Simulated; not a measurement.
**BH4 (doublet): correlated methods under varied settings at distance B1–H4 along a hydrogen transfer = 1.399 Å**

What do other methods and options give for BH4 (doublet) at this geometry, and how long do they take?

The runs use an electronic-structure code, Gaussian basis; the settings change from run to run.

8 further runs of the same task are left out: 6 that didn't finish, 2 set aside as unsound or not needed.

## 1. The system

The geometry derives from fragments relaxed apart (PBE0/def2-TZVP) and kept rigid, so it is no stationary point. A hydrogen atom is moved between rigid fragments.

5 atoms, charge 0, spin multiplicity 2.

Atoms are counted from 1 here; the program's logs count them from 0.

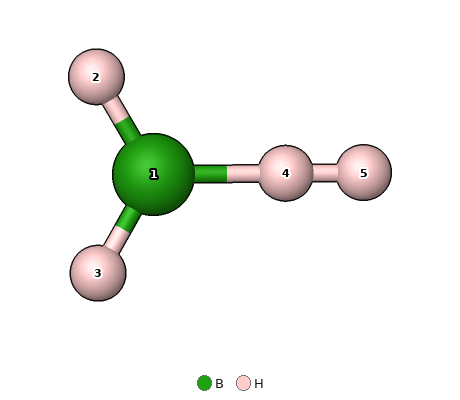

The structure; boron green, hydrogen pink; atoms are numbered from 1 in the order of the file.

## 2. MP2 on ROHF/6-31G

The input, in.yaml:

```yaml
crystal:
  periodic: [false, false, false]
  atoms:
    - {symbol: B, position_ang: [-0.165120, 0.000000, 0.000000]}
    - {symbol: H, position_ang: [-0.761854, 1.033571, 0.000000]}
    - {symbol: H, position_ang: [-0.761854, -1.033571, 0.000000]}
    - {symbol: H, position_ang: [1.233880, 0.000000, 0.000000]}
    - {symbol: H, position_ang: [2.060880, 0.000000, 0.000000]}
basis:
  gaussian: {orbitals: 6-31G}
magnetization: {spin_polarized: false, initial_magnetization: 1}
correlation: {method: mp2, electrons: outside_noble_gas}
accuracy: high
```

The run is started by

```console
dft run in.yaml --threads 1 --pin off --events-out ev --progress --plain --max-ram 2393MiB
```

Output:

```text
Functional definition: HF
  name "HF"
  cite "Fock, Z. Phys. 61, 126 (1930) doi:10.1007/BF01340294"
  parent pbe
  exchange = exact_x
  correlation = 0
406 factors; integrals over basis functions are off by at most 3.3e-9 eV
mean field evaluation 1: about -729.3274 eV, gradient 9.0e0 eV
mean field evaluation 2: about -729.3229 eV, gradient 9.0e0 eV
mean field evaluation 4: about -729.8968 eV, gradient 5.8e-1 eV
mean field evaluation 8: about -729.8994 eV, gradient 8.9e-3 eV
mean field evaluation 16: about -729.0210 eV, gradient 1.9e-2 eV
mean field evaluation 32: about -729.7794 eV, gradient 1.6e0 eV
mean field -729.89942927 eV, -26.8233092820 hartree, gradient 3.0e-8 eV, S^2 0.750000; 6 other end points of the search recorded, 0 dependent functions left out
mean field evaluation 64: about -729.1249 eV, gradient 8.0e-5 eV
1 core orbitals not correlated: weight in the atoms' cores, before any rotation towards them, 1.000 or more for the frozen orbitals, at most 0.000 for the correlated occupied ones
reference -729.89942927 eV, -26.8233092820 hartree; 4, 3 occupied and 12, 13 virtual orbitals, 406 factors
second order -1.70838042 eV of doubles, -0.10658653 eV of singles
Total energy: -731.71439622 eV, -26.8900080873 hartree
```

Run time: 0.28 s. Hardware: 1 thread of Intel Xeon Platinum 8259CL at 2.50GHz, shared host.

## 3. CCSDT on ROHF/6-31G

Edit in.yaml of step 2 so:

```diff
@@ -9,5 +9,5 @@
 basis:
-  gaussian: {orbitals: 6-31G}
+  gaussian: {orbitals: 6-31G, fitting: {mean_field: def2-universal-jkfit}}
 magnetization: {spin_polarized: false, initial_magnetization: 1}
-correlation: {method: mp2, electrons: outside_noble_gas}
+correlation: {method: ccsdt, electrons: valence}
 accuracy: high
```

Same command.

Output:

```text
Functional definition: HF
  name "HF"
  cite "Fock, Z. Phys. 61, 126 (1930) doi:10.1007/BF01340294"
  parent pbe
  exchange = exact_x
  correlation = 0
147 factors; integrals over basis functions are off by at most 4.9e-2 eV
mean field evaluation 1: about -729.3239 eV, gradient 9.0e0 eV
mean field evaluation 2: about -729.8611 eV, gradient 2.4e0 eV
mean field evaluation 4: about -729.8991 eV, gradient 1.4e-1 eV
mean field evaluation 8: about -729.8611 eV, gradient 2.4e0 eV
mean field evaluation 16: about -729.0864 eV, gradient 6.9e-1 eV
mean field evaluation 32: about -729.0211 eV, gradient 1.5e-7 eV
mean field -729.89948002 eV, -26.8233111471 hartree, gradient 4.4e-8 eV, S^2 0.750000; 6 other end points of the search recorded, 0 dependent functions left out
mean field evaluation 64: about -729.3633 eV, gradient 3.7e0 eV
determinant -729.89948002 eV, -26.8233111471 hartree, with singles and doubles -732.28315034 eV, -26.9109094158 hartree
determinant -729.02106540 eV, -26.7910300053 hartree, with singles and doubles -731.58578566 eV, -26.8852817363 hartree
1 core orbitals not correlated: weight in the atoms' cores, before any rotation towards them, 1.000 or more for the frozen orbitals, at most 0.000 for the correlated occupied ones
reference -729.89948002 eV, -26.8233111471 hartree; 4, 3 occupied and 12, 13 virtual orbitals, 147 factors
second order -1.70635503 eV of doubles, -0.10658782 eV of singles
cycle   1  -2.21512021 eV  change   -4.0e-1 eV  update   4.7e-2
cycle   2  -2.40908337 eV  change   -1.9e-1 eV  update   1.9e-2
cycle   3  -2.42131333 eV  change   -1.2e-2 eV  update   5.5e-3
cycle   4  -2.42291301 eV  change   -1.6e-3 eV  update   2.0e-3
cycle   5  -2.42275432 eV  change    1.6e-4 eV  update   7.5e-4
cycle   6  -2.42290964 eV  change   -1.6e-4 eV  update   2.6e-4
cycle   7  -2.42298390 eV  change   -7.4e-5 eV  update   9.3e-5
cycle   8  -2.42295966 eV  change    2.4e-5 eV  update   3.1e-5
cycle   9  -2.42295448 eV  change    5.2e-6 eV  update   1.0e-5
cycle  10  -2.42295778 eV  change   -3.3e-6 eV  update   3.7e-6
cycle  11  -2.42295828 eV  change   -5.0e-7 eV  update   1.4e-6
cycle  12  -2.42295810 eV  change    1.7e-7 eV  update   6.2e-7
cycle  13  -2.42295771 eV  change    3.9e-7 eV  update   2.3e-7
cycle  14  -2.42295758 eV  change    1.3e-7 eV  update   6.9e-8
cycle  15  -2.42295754 eV  change    4.1e-8 eV  update   2.9e-8
cycle  16  -2.42295753 eV  change    1.3e-8 eV  update   1.6e-8
cycle  17  -2.42295753 eV  change   -1.2e-9 eV  update   1.1e-8
cycle  18  -2.42295753 eV  change    2.3e-9 eV  update   4.6e-9
cycle  19  -2.42295753 eV  change    1.3e-9 eV  update   1.8e-9
cycle  20  -2.42295753 eV  change   7.2e-10 eV  update  5.3e-10
cycle  21  -2.42295753 eV  change   1.4e-10 eV  update  1.6e-10
Total energy: -732.32243755 eV, -26.9123531939 hartree
```

Run time: 1.7 s. Hardware: 1 thread of Intel Xeon Platinum 8259CL at 2.50GHz, shared host.

From the report: correlation -2.4230 eV; T1 0.019; largest double amplitude 0.05.

## 4. MP2 on ROHF/def2-SVPD

Edit in.yaml of step 3 so:

```diff
@@ -9,5 +9,6 @@
 basis:
-  gaussian: {orbitals: 6-31G, fitting: {mean_field: def2-universal-jkfit}}
+  gaussian: {orbitals: def2-SVPD}
 magnetization: {spin_polarized: false, initial_magnetization: 1}
-correlation: {method: ccsdt, electrons: valence}
+correlation: {method: mp2, electrons: all}
 accuracy: high
+output: {forces: true}
```

The command is unchanged.

Output:

```text
Functional definition: HF
  name "HF"
  cite "Fock, Z. Phys. 61, 126 (1930) doi:10.1007/BF01340294"
  parent pbe
  exchange = exact_x
  correlation = 0
1005 factors; integrals over basis functions are off by at most 2.8e-9 eV
mean field evaluation 1: about -729.1149 eV, gradient 9.6e0 eV
mean field evaluation 2: about -729.1148 eV, gradient 9.6e0 eV
mean field evaluation 4: about -729.7615 eV, gradient 5.5e-1 eV
mean field evaluation 8: about -729.7640 eV, gradient 2.9e-4 eV
mean field evaluation 16: about -728.9382 eV, gradient 5.8e-7 eV
mean field evaluation 32: about -728.9386 eV, gradient 7.3e-3 eV
mean field -729.76403869 eV, -26.8183337699 hartree, gradient 9.6e-8 eV, S^2 0.750000; 6 other end points of the search recorded, 0 dependent functions left out
mean field evaluation 64: about -729.1009 eV, gradient 6.9e-1 eV
reference -729.76403869 eV, -26.8183337699 hartree; 5, 4 occupied and 47, 48 virtual orbitals, 1005 factors
second order -3.07524338 eV of doubles, -0.10805063 eV of singles
the calculation of the forces begins
Total energy: -732.94733269 eV, -26.9353176669 hartree
Atom 0 at    -0.165120     0.000000     0.000000 Å, force    -1.185428     0.000000    -0.000000 eV/Å
Atom 1 at    -0.761854     1.033571     0.000000 Å, force     0.095381     0.216192     0.000000 eV/Å
Atom 2 at    -0.761854    -1.033571     0.000000 Å, force     0.095381    -0.216192    -0.000000 eV/Å
Atom 3 at     1.233880     0.000000     0.000000 Å, force    -1.557408    -0.000000     0.000000 eV/Å
Atom 4 at     2.060880     0.000000     0.000000 Å, force     2.552074    -0.000000     0.000000 eV/Å
Dipole moment:    -0.152545     0.000000    -0.000000 e Å
```

It took 3.3 s on 1 thread of Intel Xeon Platinum 8259CL at 2.50GHz, shared host.

## 5. BCCD(T) on ROHF/6-31G*

Edit in.yaml of step 4 so:

```diff
@@ -9,6 +9,7 @@
 basis:
-  gaussian: {orbitals: def2-SVPD}
+  gaussian: {orbitals: "6-31G*"}
 magnetization: {spin_polarized: false, initial_magnetization: 1}
-correlation: {method: mp2, electrons: all}
-accuracy: high
+hamiltonian: {pseudopotentials: {relativity: none}}
+correlation: {method: bccd_t, electrons: all}
+scf: {lower_state_search: full}
 output: {forces: true}
```

Same command.

Output:

```text
Functional definition: HF
  name "HF"
  cite "Fock, Z. Phys. 61, 126 (1930) doi:10.1007/BF01340294"
  parent pbe
  exchange = exact_x
  correlation = 0
267 factors; integrals over basis functions are off by at most 9.1e-4 eV
mean field evaluation 1: about -729.5802 eV, gradient 9.7e0 eV
mean field evaluation 2: about -729.5802 eV, gradient 9.7e0 eV
mean field evaluation 4: about -730.1999 eV, gradient 6.4e-1 eV
mean field evaluation 8: about -730.2031 eV, gradient 1.1e-3 eV
mean field evaluation 16: about -728.1336 eV, gradient 1.2e1 eV
mean field evaluation 32: about -729.4289 eV, gradient 5.3e0 eV
mean field evaluation 64: about -730.2026 eV, gradient 3.1e-1 eV
mean field evaluation 96: about -729.2203 eV, gradient 6.4e-3 eV
mean field -730.20308708 eV, -26.8344685008 hartree, gradient 1.9e-6 eV, S^2 0.750000; 9 other end points of the search recorded, 0 dependent functions left out
mean field evaluation 128: about -729.3373 eV, gradient 6.9e-1 eV
determinant -730.20308708 eV, -26.8344685008 hartree, with singles and doubles -733.25884387 eV, -26.9467654916 hartree
determinant -729.22034636 eV, -26.7983534453 hartree, with singles and doubles -732.51237665 eV, -26.9193333271 hartree
reference -730.20308708 eV, -26.8344685008 hartree; 5, 4 occupied and 18, 19 virtual orbitals, 267 factors
second order -2.32697110 eV of doubles, -0.11164202 eV of singles
cycle   1  -3.05782719 eV  change   -2.1e-3 eV  update   4.5e-3
cycle   2  -3.05554366 eV  change    2.3e-3 eV  update   1.1e-3
cycle   3  -3.05476115 eV  change    7.8e-4 eV  update   5.4e-4
cycle   4  -3.05457831 eV  change    1.8e-4 eV  update   1.3e-4
cycle   5  -3.05453158 eV  change    4.7e-5 eV  update   3.1e-5
cycle   6  -3.05452346 eV  change    8.1e-6 eV  update   8.5e-6
cycle   7  -3.05452347 eV  change   -1.2e-8 eV  update   3.0e-6
cycle   8  -3.05452362 eV  change   -1.5e-7 eV  update   1.2e-6
cycle   9  -3.05452335 eV  change    2.8e-7 eV  update   3.8e-7
perturbative correction -0.05002829 eV, -0.0018385056 hartree
the calculation of the forces begins
Total energy: -733.30763871 eV, -26.9485586690 hartree
Atom 0 at    -0.165120     0.000000     0.000000 Å, force    -1.363007    -0.000000    -0.000000 eV/Å
Atom 1 at    -0.761854     1.033571     0.000000 Å, force     0.073294     0.177448     0.000000 eV/Å
Atom 2 at    -0.761854    -1.033571     0.000000 Å, force     0.073294    -0.177448     0.000000 eV/Å
Atom 3 at     1.233880     0.000000     0.000000 Å, force    -1.190301    -0.000000    -0.000000 eV/Å
Atom 4 at     2.060880     0.000000     0.000000 Å, force     2.406720    -0.000000     0.000000 eV/Å
Dipole moment:    -0.134605     0.000000     0.000000 e Å
```

Wall time 1.9 s (1 thread of Intel Xeon Platinum 8259CL at 2.50GHz, shared host).

From the report: correlation -3.1046 eV; largest double amplitude 0.04.

(Part 1 of 2 ends here.)
